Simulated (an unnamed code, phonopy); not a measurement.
## SiC (Moissanite 3C): B_T against temperature, fitted and tested on a withheld row

System: SiC (Moissanite 3C), 1 Si and 1 C in the cell, space group F-43m. Cell as run: a = 3.113, b = 3.113, c = 3.113 Å, angles 60.0, 60.0, 60.0°, 2 atoms. From the study “Quasi-harmonic thermodynamics of SiC (Moissanite 3C, F-43m)”.

Method: DFT RPBE, scalar-relativistic, plane waves, PAW (unnamed code).

Phonopy-qha, vinet fit of F(V) at each temperature.

The table, with one value held back:

| temperature (K) | B_T (GPa) |
| --- | --- |
| 100 | 201.38 |
| 150 | 201.26 |
| 200 | 201.01 |
| 250 | 200.65 |
| 300 | 200.19 |
| 350 | 199.67 |
| 400 | 199.11 |
| 450 | 198.51 |
| 500 | 197.90 |
| 550 | 197.27 |
| 600 | 196.62 |
| 650 | 195.97 |
| 700 | 195.31 |
| 750 | ? |
| 800 | 193.97 |
| 850 | 193.30 |
| 900 | 192.62 |
| 950 | 191.94 |
| 1000 | 191.26 |
| 1050 | 190.57 |

Choose a law, fit it, and give the withheld B_T (temperature = 750 K).

**Law.** Once most modes are excited, both the growth of the volume and the vibrations' own part of the curvature go almost in proportion to T, so B_T is close to a straight line. Only rows from 300 K up are used. In symbols, B_T = c0 + c1 τ, τ = T/100 K, with B_T in GPa.

**Fit.** Least squares on 15 rows: the means are 6.7 for τ and 195.614 for the value; the sums about the means are Sxx = 84.4 and Sxy = -109.472. So c1 = Sxy/Sxx = -1.2971 and c0 = 195.614 − c1 × 6.7 = 204.304.

| temperature (K) | τ | computed | fit | computed − fit |
| --- | --- | --- | --- | --- |
| 300 | 3 | 200.19 | 200.413 | -0.223 |
| 350 | 3.5 | 199.67 | 199.764 | -0.094 |
| 400 | 4 | 199.11 | 199.116 | -0.006 |
| 450 | 4.5 | 198.51 | 198.467 | 0.043 |
| 500 | 5 | 197.90 | 197.819 | 0.082 |
| 550 | 5.5 | 197.27 | 197.170 | 0.100 |
| 600 | 6 | 196.62 | 196.521 | 0.099 |
| 650 | 6.5 | 195.97 | 195.873 | 0.097 |
| 700 | 7 | 195.31 | 195.224 | 0.086 |
| 800 | 8 | 193.97 | 193.927 | 0.043 |
| 850 | 8.5 | 193.30 | 193.279 | 0.021 |
| 900 | 9 | 192.62 | 192.630 | -0.010 |
| 950 | 9.5 | 191.94 | 191.982 | -0.042 |
| 1000 | 10 | 191.26 | 191.333 | -0.073 |
| 1050 | 10.5 | 190.57 | 190.684 | -0.114 |

The modulus falls by 1.3 GPa for each 100 K, 0.65 % of its value at 300 K.

**Prediction.** At temperature = 750 K, τ = 7.5, so the law predicts 194.576 GPa. The computed value is 194.64 GPa, 0.064 above the prediction (under 0.1 % of it). The row lies between fitted rows, so this is an interpolation. The miss is smaller than the rms residual of the fit, 0.092.

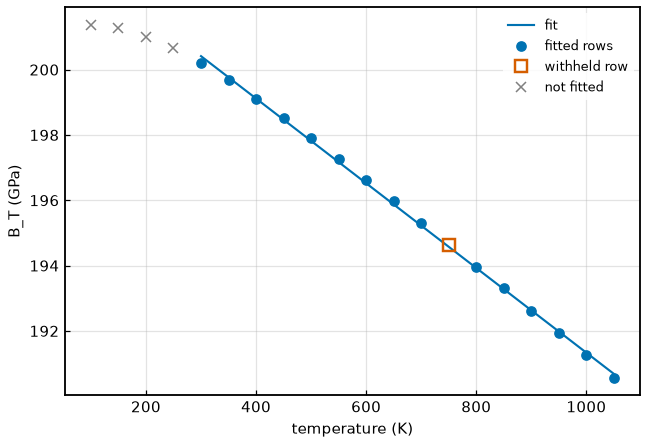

The rows, the fitted law and the withheld row.

Wall times in the study that this comes from, which may hold more runs than are used here (unnamed code, RPBE, SiC, 2 atoms), all on 2 threads of Arm Neoverse V2, shared host:

| run | k-mesh | cutoff | q-mesh | wall time |
| --- | --- | --- | --- | --- |
| SCF | 8×8×8 | 420 eV | – | 1 s |
| cell relaxation | 10×10×10 | 420 eV | – | 5.1 s |
| cell relaxation | 12×12×12 | 420 eV | – | 2.3 s |
| DFPT phonons and thermal expansion | 12×12×12 | 487.2 eV | 2×2×2 | 2.4 min |

[Hosts, paths, dates, database ids (printed as entryN), source tags and the programs' standing remarks are cut or masked in the printed files.]

[A step with changed settings may run another functional than the one named; its input shows which.]

[Pressures of single members of a volume series are the stress at the run's cutoff; with an incomplete basis they can lie off −dE/dV of the same runs, and they are not shown converged.]
